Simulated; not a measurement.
# The substitutional impurity Bi_Al in Al2O3 (R-3c) at charge −1

Wanted: the geometry of Bi_Al at charge −1 in Al2O3 (R-3c), and the states that it brings. We take a cell of 80 host atoms with 1 Al taken out and 1 Bi put in.

Method: plane-wave PAW DFT, PBEsol; relaxation and single points of a defect supercell at fixed charge in a uniform background.

### 1. Set-up

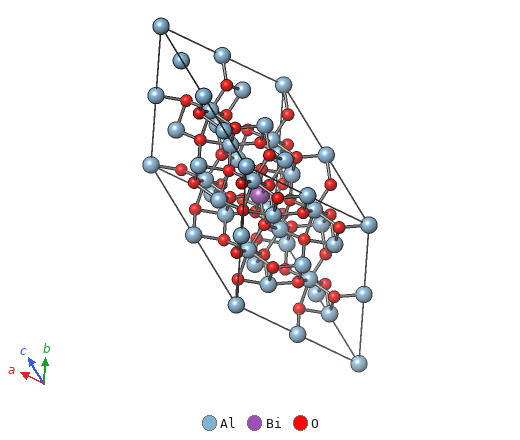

Start, viewed from a free direction; aluminium light blue, bismuth purple, oxygen red. Bonds to atoms that aren't drawn are left out. Some periodic images of atoms are drawn too.

The cell holds 80 atoms: 31 Al, 1 Bi and 48 O. Cell: a = 10.278 Å, b = 10.278 Å, c = 10.278 Å, α = 55.3°, β = 55.3°, γ = 55.3°. It derives from Al2O3 (space group R-3c). Nearest the centre at fractional (0.426, 0.426, 0.426): Bi2 at 0.00 Å, O49 at 1.86 Å, O20 at 1.86 Å, O26 at 1.86 Å, O47 at 1.97 Å, O25 at 1.97 Å, O18 at 1.97 Å, Al1 at 2.66 Å. The cell carries charge −1.

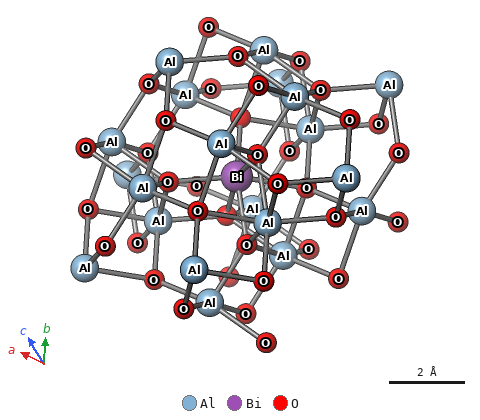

The atoms within 5 Å of the centre.

The host's dielectric constants go in as inputs: (3.29, 3.29, 3.26) for the electrons alone, (9.66, 9.66, 11.75) with the ions, from a response run on this crystal (DFPT, PBEsol) at that run's own cell.

The cell's shortest repeat is 9.5 Å.

Spin is on, and the cell's moment is fixed at 1 μB.

### 2. Relaxation, PBEsol

Each atom starts 0.05 Å or so off its site in a random direction: a symmetric start keeps its symmetry, and would miss off-centre moves and Jahn–Teller distortions. Forces are taken at one point at (¼, ¼, ¼). The cell holds 1 electron more than the neutral one, with a uniform background that keeps it neutral on the whole. The electron count is odd, so at least one spin is unpaired; this run locks the moment at 1 μB.

File qm1_M1.relax/input.yaml:

```yaml
crystal:
  lattice:
    - [4.77330533, 2.75586912, 8.67524507]
    - [-4.77330533, 2.75586912, 8.67524507]
    - [0.0, -5.51173823, 8.67524507]
  atoms:
    - { symbol: Al, position: [0.3239766, 0.3239766, 0.3239766] }
    - { symbol: Bi, position: [0.4260234, 0.4260234, 0.4260234] }
    - { symbol: Al, position: [0.0739766, 0.0739766, 0.0739766] }
    - { symbol: Al, position: [0.1760234, 0.1760234, 0.1760234] }
    - { symbol: O, position: [0.22208415, 0.02791585, 0.375] }
    - { symbol: O, position: [0.47208415, 0.125, 0.27791585] }
    - { symbol: O, position: [0.02791585, 0.375, 0.22208415] }
    - { symbol: O, position: [0.375, 0.22208415, 0.02791585] }
    - { symbol: O, position: [0.125, 0.27791585, 0.47208415] }
    - { symbol: O, position: [0.27791585, 0.47208415, 0.125] }
    - { symbol: Al, position: [0.3239766, 0.3239766, 0.8239766] }
    - { symbol: Al, position: [0.4260234, 0.4260234, 0.9260234] }
    - { symbol: Al, position: [0.0739766, 0.0739766, 0.5739766] }
    - { symbol: Al, position: [0.1760234, 0.1760234, 0.6760234] }
    - { symbol: O, position: [0.22208415, 0.02791585, 0.875] }
    - { symbol: O, position: [0.47208415, 0.125, 0.77791585] }
    - { symbol: O, position: [0.02791585, 0.375, 0.72208415] }
    - { symbol: O, position: [0.375, 0.22208415, 0.52791585] }
    - { symbol: O, position: [0.125, 0.27791585, 0.97208415] }
    - { symbol: O, position: [0.27791585, 0.47208415, 0.625] }
    - { symbol: Al, position: [0.3239766, 0.8239766, 0.3239766] }
    - { symbol: Al, position: [0.4260234, 0.9260234, 0.4260234] }
    - { symbol: Al, position: [0.0739766, 0.5739766, 0.0739766] }
    - { symbol: Al, position: [0.1760234, 0.6760234, 0.1760234] }
    - { symbol: O, position: [0.22208415, 0.52791585, 0.375] }
    - { symbol: O, position: [0.47208415, 0.625, 0.27791585] }
    - { symbol: O, position: [0.02791585, 0.875, 0.22208415] }
    - { symbol: O, position: [0.375, 0.72208415, 0.02791585] }
    - { symbol: O, position: [0.125, 0.77791585, 0.47208415] }
    - { symbol: O, position: [0.27791585, 0.97208415, 0.125] }
    - { symbol: Al, position: [0.3239766, 0.8239766, 0.8239766] }
    - { symbol: Al, position: [0.4260234, 0.9260234, 0.9260234] }
    - { symbol: Al, position: [0.0739766, 0.5739766, 0.5739766] }
    - { symbol: Al, position: [0.1760234, 0.6760234, 0.6760234] }
    - { symbol: O, position: [0.22208415, 0.52791585, 0.875] }
    - { symbol: O, position: [0.47208415, 0.625, 0.77791585] }
    - { symbol: O, position: [0.02791585, 0.875, 0.72208415] }
    - { symbol: O, position: [0.375, 0.72208415, 0.52791585] }
    - { symbol: O, position: [0.125, 0.77791585, 0.97208415] }
    - { symbol: O, position: [0.27791585, 0.97208415, 0.625] }
    - { symbol: Al, position: [0.8239766, 0.3239766, 0.3239766] }
    - { symbol: Al, position: [0.9260234, 0.4260234, 0.4260234] }
    - { symbol: Al, position: [0.5739766, 0.0739766, 0.0739766] }
    - { symbol: Al, position: [0.6760234, 0.1760234, 0.1760234] }
    - { symbol: O, position: [0.72208415, 0.02791585, 0.375] }
    - { symbol: O, position: [0.97208415, 0.125, 0.27791585] }
    - { symbol: O, position: [0.52791585, 0.375, 0.22208415] }
    - { symbol: O, position: [0.875, 0.22208415, 0.02791585] }
    - { symbol: O, position: [0.625, 0.27791585, 0.47208415] }
    - { symbol: O, position: [0.77791585, 0.47208415, 0.125] }
    - { symbol: Al, position: [0.8239766, 0.3239766, 0.8239766] }
    - { symbol: Al, position: [0.9260234, 0.4260234, 0.9260234] }
    - { symbol: Al, position: [0.5739766, 0.0739766, 0.5739766] }
    - { symbol: Al, position: [0.6760234, 0.1760234, 0.6760234] }
    - { symbol: O, position: [0.72208415, 0.02791585, 0.875] }
    - { symbol: O, position: [0.97208415, 0.125, 0.77791585] }
    - { symbol: O, position: [0.52791585, 0.375, 0.72208415] }
    - { symbol: O, position: [0.875, 0.22208415, 0.52791585] }
    - { symbol: O, position: [0.625, 0.27791585, 0.97208415] }
    - { symbol: O, position: [0.77791585, 0.47208415, 0.625] }
    - { symbol: Al, position: [0.8239766, 0.8239766, 0.3239766] }
    - { symbol: Al, position: [0.9260234, 0.9260234, 0.4260234] }
    - { symbol: Al, position: [0.5739766, 0.5739766, 0.0739766] }
    - { symbol: Al, position: [0.6760234, 0.6760234, 0.1760234] }
    - { symbol: O, position: [0.72208415, 0.52791585, 0.375] }
    - { symbol: O, position: [0.97208415, 0.625, 0.27791585] }
    - { symbol: O, position: [0.52791585, 0.875, 0.22208415] }
    - { symbol: O, position: [0.875, 0.72208415, 0.02791585] }
    - { symbol: O, position: [0.625, 0.77791585, 0.47208415] }
    - { symbol: O, position: [0.77791585, 0.97208415, 0.125] }
    - { symbol: Al, position: [0.8239766, 0.8239766, 0.8239766] }
    - { symbol: Al, position: [0.9260234, 0.9260234, 0.9260234] }
    - { symbol: Al, position: [0.5739766, 0.5739766, 0.5739766] }
    - { symbol: Al, position: [0.6760234, 0.6760234, 0.6760234] }
    - { symbol: O, position: [0.72208415, 0.52791585, 0.875] }
    - { symbol: O, position: [0.97208415, 0.625, 0.77791585] }
    - { symbol: O, position: [0.52791585, 0.875, 0.72208415] }
    - { symbol: O, position: [0.875, 0.72208415, 0.52791585] }
    - { symbol: O, position: [0.625, 0.77791585, 0.97208415] }
    - { symbol: O, position: [0.77791585, 0.97208415, 0.625] }
  host:
    repeats: [2, 2, 2]
    atoms:
      - { symbol: Al, position: [0.6479532, 0.6479532, 0.6479532] }
      - { symbol: Al, position: [0.8520468, 0.8520468, 0.8520468] }
      # ... 8 more atoms of the perfect host
total_charge: -1
basis:
  ecutwfc: 420
  xc_grid: 2
hamiltonian:
  xc: pbesol
  pseudopotentials: { kind: paw, paw: { folder: soft_1 }, xc_functional: pbe }
kpoints:
  mp_grid: { grid: [1, 1, 1], shift: [0.25, 0.25, 0.25] }
magnetization:
  spin_polarized: true
  initial_magnetization: 1
  spin_locking: { lock_magnetization: hard }
scf:
  occupations: { method: fixed }
  max_iter: 100
output:
  forces: true
  charged_corrections:
    epsilon: [3.29, 3.29, 3.26]
    static_epsilon: [9.66, 9.66, 11.75]
    defect_position: [0.426023, 0.426023, 0.426023]
relax:
  f_tol: 0.02
  max_steps: 80
  random_displacement: { amplitude: 0.05, seed: 4569 }
checkpoint:
  write: "../qm1_M1.relax.run"
  compress: false
  write_wavefunctions: true
  write_every: 100000
```

On the command line:

```console
$ dft run input.yaml --threads 4 --pin off --max-ram 7536MiB --backend cpu --events-out ev --progress --plain --runs-dir out
```

Numbers of over 12 decimals in the logs are rounded to 6 here.

The program printed:

```text
[... repeated set-up lines and file paths are left out, and long positions are rounded to six places ...]
Engine: dft, x86_64-unknown-linux-gnu
Pseudopotentials: kind: paw
Pseudopotential: Al, paw, valence charge 3, recommended cutoff 420 eV (normal), soft_1/Al.paw
Pseudopotential: Bi, paw, valence charge 15, recommended cutoff 420 eV (normal), soft_1/Bi.paw
Pseudopotential: O, paw, valence charge 6, recommended cutoff 420 eV (normal), soft_1/O.paw
Functional definition: PBEsol
  exchange = pbesol_x
  correlation = pbesol_c
Crystal: 80 atoms, lattice volume = 684.717 Å³
Basis set: ecut = 420 eV, 13355 PW (Γ), exchange–correlation on 144×144×144 points (8 copies of the dense FFT grid, shifted against one another)
Bands: 279, of which v1, the nominal top of the filled ones, is band 199 counted from 1 (198 counted from 0)
Symmetry: 1 space group operations
k-points: 1
Non-local potential: Al, projectors of the file, l = 0: 2, l = 1: 2, l = 2: 1
Non-local potential: Bi, projectors of the file, l = 0: 2, l = 1: 2, l = 2: 2, l = 3: 1
Non-local potential: O, projectors of the file, l = 0: 2, l = 1: 2, l = 2: 1
PAW form: soft (Blöchl's): semilocal exchange-correlation on the pseudo side does not see the compensation charge
PAW frozen core: Al, regenerated for the run's functional, and the local potential with it (the file was generated under x = pbe(κ = 0.804, μ = 0.219515), c = pbe(β = 0.066725))
PAW frozen core: Bi, regenerated for the run's functional, and the local potential with it (the file was generated under x = pbe(κ = 0.804, μ = 0.219515), c = pbe(β = 0.066725))
PAW frozen core: O, regenerated for the run's functional, and the local potential with it (the file was generated under x = pbe(κ = 0.804, μ = 0.219515), c = pbe(β = 0.066725))
PAW one-centre angular grid: Al, 110 points (default); XC on 64 Gauss nodes
PAW one-centre angular grid: Bi, 590 points (default); XC on 64 Gauss nodes
PAW one-centre angular grid: O, 110 points (default); XC on 64 Gauss nodes
Initial density: superposition of atomic densities (chi_scale 0.1, normalization cell, long waves kept (reshape's long-wave potential 0.33 eV rms))
Starting moments: Σ|m| = 1 μB on 80 of 80 sites
Initial wavefunctions: pseudopotential atomic-orbital guess
Functional: x = pbesol(κ = 0.804, μ = 0.123457), c = pbesol(β = 0.046)
SCF iter   1: F=—  HF=-55541.483018 eV  |F-HF|=—  |Δ(HF+E_count)|=         —  Δρ=5.72e-2 (↑5.67e-2 ↓5.72e-2)  dr2=8.81e1  dr2_m=3.76e-3  M=1.000 μB ∫|m|=1.002 μB  β_m=0.30  ethr=3.10e-3  ⟨swp⟩=5.0  Hψ=1820  notcnv=0  defer=152
preconditioner: auto → Resta (q_TF=auto, 2.491 Å⁻¹)  ε∞=3.3  [insulator: Δε(μ)=1.025 eV  Ē_g=18.212 eV  n_scr=174 (ndim 8)  ℏωp=27.8 eV  f_vac=0.000  ε∞_Penn≈3.3]
spin=Collinear: Resta preconditioning applied to the charge; magnetization (m = ρ↑ − ρ↓) channel mixes plain (no charge-response kernel on spin).
SCF iter   2: F=—  HF=-55522.850698 eV  |F-HF|=—  |Δ(HF+E_count)|=    1.86e1  Δρ=2.85e-2 (↑2.81e-2 ↓2.85e-2)  dr2=2.31e1  dr2_m=3.65e-3  M=1.000 μB ∫|m|=1.005 μB  β_m=0.44  ethr=3.10e-3  ⟨swp⟩=3.0  Hψ=988  notcnv=0  defer=155
SCF iter   3: F=—  HF=-55516.655558 eV  |F-HF|=—  |Δ(HF+E_count)|=    6.20e0  Δρ=1.17e-2 (↑1.14e-2 ↓1.17e-2)  dr2=1.85e0  dr2_m=9.85e-3  M=1.000 μB ∫|m|=1.029 μB  β_m=0.67  ethr=3.10e-3  ⟨swp⟩=3.0  Hψ=907  notcnv=0  defer=157
SCF iter   4: F=—  HF=-55516.306935 eV  |F-HF|=—  |Δ(HF+E_count)|=   3.49e-1  Δρ=3.26e-3 (↑2.77e-3 ↓3.26e-3)  dr2=2.41e-1  dr2_m=1.66e-3  M=1.000 μB ∫|m|=1.035 μB  β_m=0.60  ethr=4.67e-4  ⟨swp⟩=2.0  Hψ=792  notcnv=0  defer=156
SCF iter   5: F=—  HF=-55516.268637 eV  |F-HF|=—  |Δ(HF+E_count)|=   3.83e-2  Δρ=6.88e-4 (↑6.88e-4 ↓6.40e-4)  dr2=6.35e-3  dr2_m=1.42e-4  M=1.000 μB ∫|m|=1.038 μB  β_m=0.61  ethr=6.07e-5  ⟨swp⟩=3.5  Hψ=898  notcnv=0  defer=157
SCF iter   6: F=—  HF=-55516.271468 eV  |F-HF|=—  |Δ(HF+E_count)|=   2.83e-3  Δρ=2.87e-4 (↑2.86e-4 ↓2.87e-4)  dr2=1.24e-3  dr2_m=5.32e-5  M=1.000 μB ∫|m|=1.038 μB  β_m=0.80  ethr=1.60e-6  ⟨swp⟩=2.0  Hψ=791  notcnv=0  defer=157
SCF iter   7: F=—  HF=-55516.272403 eV  |F-HF|=—  |Δ(HF+E_count)|=   9.35e-4  Δρ=8.18e-5 (↑6.95e-5 ↓8.18e-5)  dr2=1.41e-4  dr2_m=1.67e-6  M=1.000 μB ∫|m|=1.038 μB  β_m=0.79  ethr=3.13e-7  ⟨swp⟩=2.0  Hψ=757  notcnv=0  defer=157
SCF iter   8: F=—  HF=-55516.272398 eV  |F-HF|=—  |Δ(HF+E_count)|=   4.34e-6  Δρ=3.76e-5 (↑3.48e-5 ↓3.76e-5)  dr2=2.95e-5  dr2_m=2.04e-7  M=1.000 μB ∫|m|=1.038 μB  β_m=0.74  ethr=3.55e-8  ⟨swp⟩=2.0  Hψ=805  notcnv=0  defer=157
SCF iter   9: F=-55516.272395 eV  HF=-55516.272396 eV  |F-HF|=5.80e-7  |Δ(HF+E_count)|=   2.86e-6  Δρ=7.35e-6 (↑7.13e-6 ↓7.35e-6)  dr2=1.40e-6  dr2_m=4.84e-9  M=1.000 μB ∫|m|=1.038 μB  ethr=2.52e-9  ⟨swp⟩=5.0  Hψ=1593  notcnv=0
SCF 1 converged in 9 iterations: F = -55516.272395 eV  dr2 = 1.40e-6
  greatest PAW one-centre occupation: 0.998 electrons in one spin orbital (limit 2), on the Bi atom at site 1 (counted from 0), in its partial waves of l = 2
relax step   1: F+E_penalty+E_count = -55516.27239497 eV  Δ(F+E_penalty+E_count) = +0.000e0 eV  max|allowed force component| = 1.352e1 eV/Å  Δτ_max = 0.0000 Å  (9 SCF iters, dr2 threshold 1.00e-5 eV, accepted)
[... the SCF cycles and remarks between the steps are left out from here to the last step ...]
relax step   2: F+E_penalty+E_count = -55524.62223516 eV  Δ(F+E_penalty+E_count) = -8.350e0 eV  max|allowed force component| = 5.711e0 eV/Å  Δτ_max = 0.1976 Å  (6 SCF iters, dr2 threshold 1.00e-4 eV, accepted)
relax step   3: F+E_penalty+E_count = -55527.77316628 eV  Δ(F+E_penalty+E_count) = -3.151e0 eV  max|allowed force component| = 1.681e0 eV/Å  Δτ_max = 0.1949 Å  (6 SCF iters, dr2 threshold 1.00e-4 eV, accepted)
relax step   4: F+E_penalty+E_count = -55528.52832609 eV  Δ(F+E_penalty+E_count) = -7.552e-1 eV  max|allowed force component| = 9.546e-1 eV/Å  Δτ_max = 0.2000 Å  (6 SCF iters, dr2 threshold 1.00e-4 eV, accepted)
relax step   5: F+E_penalty+E_count = -55528.84449370 eV  Δ(F+E_penalty+E_count) = -3.162e-1 eV  max|allowed force component| = 6.454e-1 eV/Å  Δτ_max = 0.2000 Å  (6 SCF iters, dr2 threshold 7.89e-5 eV, accepted)
relax step   6: F+E_penalty+E_count = -55528.89696002 eV  Δ(F+E_penalty+E_count) = -5.247e-2 eV  max|allowed force component| = 1.653e-1 eV/Å  Δτ_max = 0.0248 Å  (4 SCF iters, dr2 threshold 1.00e-4 eV, accepted)
relax step   7: F+E_penalty+E_count = -55528.90098163 eV  Δ(F+E_penalty+E_count) = -4.022e-3 eV  max|allowed force component| = 8.149e-2 eV/Å  Δτ_max = 0.0095 Å  (5 SCF iters, dr2 threshold 1.79e-6 eV, accepted)
relax step   8: F+E_penalty+E_count = -55528.90176064 eV  Δ(F+E_penalty+E_count) = -7.790e-4 eV  max|allowed force component| = 7.130e-3 eV/Å  Δτ_max = 0.0095 Å  (5 SCF iters, dr2 threshold 4.36e-7 eV, accepted)
iter 1 solved again at ethr=1.16e-11 eV; its pass at ethr=3.10e-3 eV (dr2=4.60e-8 eV) is discarded
SCF iter   1: F=—  HF=-55528.901761 eV  |F-HF|=—  |Δ(HF+E_count)|=         —  Δρ=1.56e-6 (↑1.56e-6 ↓1.54e-6)  dr2=4.60e-8  dr2_m=1.55e-9  M=1.000 μB ∫|m|=1.054 μB  β_m=0.30  ethr=1.16e-11  ⟨swp⟩=1.0  Hψ=1268  notcnv=0  defer=152
iter 2 did not close the SCF: its close was put off for a magnetic moment that had not settled (scf_convergence_deferred on its scf_iter line)
SCF iter   2: F=-55528.901761 eV  HF=-55528.901761 eV  |F-HF|=3.49e-10  |Δ(HF+E_count)|=   1.15e-9  Δρ=1.11e-6 (↑1.07e-6 ↓1.11e-6)  dr2=2.44e-8  dr2_m=8.30e-10  M=1.000 μB ∫|m|=1.054 μB  β_m=0.64  ethr=1.16e-11  ⟨swp⟩=2.5  Hψ=964  notcnv=0
SCF iter   3: F=-55528.901761 eV  HF=-55528.901761 eV  |F-HF|=1.15e-9  |Δ(HF+E_count)|=   4.52e-9  Δρ=3.56e-7 (↑3.56e-7 ↓3.42e-7)  dr2=2.74e-9  dr2_m=2.23e-11  M=1.000 μB ∫|m|=1.054 μB  ethr=6.15e-12  ⟨swp⟩=1.0  Hψ=1365  notcnv=0
SCF 9 converged in 3 iterations: F = -55528.901761 eV  dr2 = 2.74e-9
relax step   9: F+E_penalty+E_count = -55528.90176064 eV  Δ(F+E_penalty+E_count) = -8.862e-9 eV  max|allowed force component| = 7.139e-3 eV/Å  Δτ_max = 0.0000 Å  (3 SCF iters, accepted)
NSCF: frozen V_eff on 1 k-points
the band table was solved once a step of the walk had ended and its energy, with any forces and stress, was formed, with the checks that follow a solve (2841 applications of the Hamiltonian). They found nothing against the state; [...]
SCF converged after 3 iterations
Magnetization: 1.0000 μB (199.0000 up, 198.0000 down)
Absolute magnetization: 1.0582 μB (∫|ρ↑−ρ↓|, with the PAW one-centre terms)
Spin contamination: 0.0012 ħ² per cell (⟨S²⟩ above its minimum at these occupations)
Per-site moments (μB) at R_I (Å): [(-0.000586861, 0.789168), (0.107974, 0.880185), (0.00018253, 0.766473), [... 77 left out ...]
Free energy (F): -55528.901761 eV
Harris-Foulkes:  -55528.901761 eV  (|F-HF|=1.15e-9)
Internal energy: -55528.901761 eV  (E = F + TS)
E sigma→0 (E₀):  -55528.901761 eV
Fermi energy:    13.241626 (↑ 13.241626, ↓ 9.685278) eV
--- Per-component energies (eV) ---
  E_band       = 516.051084
  E_kinetic    = 9371.014332
  E_local      = -16775.223682  (includes V_loc(G=0)·N_el)
  E_nonlocal   = 3240.570643
  E_hartree    = 6372.058242
  E_xc         = -4814.024729
  E_vxc        = -5542.771591  (∫ρ·V_xc dr)
  E_paw        = -32235.731384  (= ΣΔE_a)
  E_vpaw       = -2521.693513  (= ΣTr[D̂ρ^β])
  E_aug_tail   = 0.038308  (compensation charges beyond the density's cutoff)
  E_ewald      = -20689.980417
  E_core_change = 2.376925  (= ΣΔE_core)
  E_smearing   = -0.000000  (= −TS)
  E_closure    = -0.000000  (closes the sum)
  E_deformation_potential = -18.946160  (in the stress; not in F)
  Σ components = -55528.901761   (vs F -55528.901761, Δ=0.00e0)
--- Forces (eV/Å), atoms counted from 1 ---
  atom   1  Al     0.00012285    -0.00000783     0.00454332
  atom   2  Bi     0.00005253    -0.00102106    -0.00166144
  [... 15 atoms left out ...]
  atom  18  O      0.00250857    -0.00353568     0.00084896
  [... 1 atom left out ...]
  atom  20  O      0.00342366     0.00638366     0.00240349
  [... 4 atoms left out ...]
  atom  25  O     -0.00389734    -0.00036886     0.00062245
  atom  26  O      0.00274689    -0.00642688     0.00264025
  [... 20 atoms left out ...]
  atom  47  O      0.00201694     0.00379280     0.00065249
  [... 1 atom left out ...]
  atom  49  O     -0.00713861    -0.00030214     0.00229345
  [... 3 atoms left out ...]
  atom  53  Al    -0.00109661     0.00010782    -0.00022000
  [... 9 atoms left out ...]
  atom  63  Al    -0.00028770    -0.00056342    -0.00023827
  [... 17 atoms left out ...]
  max |Σ_I F_I| component: 1.15e-5 eV/Å
--- Charged-cell corrections in eV (Makov–Payne, q = -1.000 e, ε = [9.660, 9.660, 11.750]) ---
  F (periodic)     = -55528.901761  (uncorrected; the corrections below are reported, never added to it)
  E_corr1          = +0.228800  (monopole, q²α_M/2ε̄L, of the cell on which ε is isotropic)
  F Makov-Payne    = -55528.672961  (F + E_corr1; no measured alignment; for a localised charge, not one spread in a band: unchecked)
  no potential alignment in this run, which stands beside a crystal: run the host's input off dft write-host-input, and read the two finished runs by dft place-levels (neither reads a slab, a wire or a sheet, whose cell leaves a vacuum)
--- Band table (eV) ---
  k-point 0 ↑: bands = ["-11.9124", "-11.9122", "-11.6469", "-11.3993", [... 271 left out ...] "20.9696", "20.9780", "21.0350", "21.1164"]
  k-point 0 ↓: bands = ["-11.8783", "-11.8781", "-11.5481", "-11.2706", [... 271 left out ...] "20.9838", "20.9989", "21.0547", "21.1341"]
--- Relaxed structure (9 steps of the walk, 9 accepted, 0 SCFs on fresh bases) ---
  F+E_penalty+E_count = -55528.90176064 eV   max|allowed force component| = 7.139e-3 eV/Å
  atoms:
    - { symbol: Al, position: [0.329736, 0.328898, 0.329579] }
    - { symbol: Bi, position: [0.448527, 0.447688, 0.448366] }
    [... 15 atoms left out ...]
    - { symbol: O, position: [0.378982, 0.198950, 0.532692] }
    [... 1 atom left out ...]
    - { symbol: O, position: [0.231472, 0.469875, 0.674292] }
    [... 4 atoms left out ...]
    - { symbol: O, position: [0.199788, 0.532015, 0.378822] }
    - { symbol: O, position: [0.470726, 0.673604, 0.231311] }
    [... 20 atoms left out ...]
    - { symbol: O, position: [0.532852, 0.378140, 0.199633] }
    [... 1 atom left out ...]
    - { symbol: O, position: [0.674448, 0.230632, 0.470560] }
    [... 3 atoms left out ...]
    - { symbol: Al, position: [0.577553, 0.065852, 0.572525] }
    [... 9 atoms left out ...]
    - { symbol: Al, position: [0.572688, 0.576707, 0.066536] }
    [... 17 atoms left out ...]
```

Elapsed: 2.4 min, on 4 threads of Intel Xeon Platinum 8259CL at 2.50GHz (Skylake/Cascade Lake), shared host; peak memory 2.4 GiB; 9.1 min of CPU time.

(Continued in part 2 of 2.)

[Logs are printed without paths, hosts, clocks, repeated set-up lines and the standing remarks that a program may print on its own settings, such as how far it seeks lower states.]

[Hosts, paths, dates, database ids (printed as entryN), source tags and the programs' standing remarks are cut or masked in the printed files.]

[A defect's name tells the site on which it was built; relaxed atoms can leave that site.]

[For some hosts the program warned that the k-mesh of the response run may be too coarse for force constants and the static dielectric constant; such warnings are not shown here.]
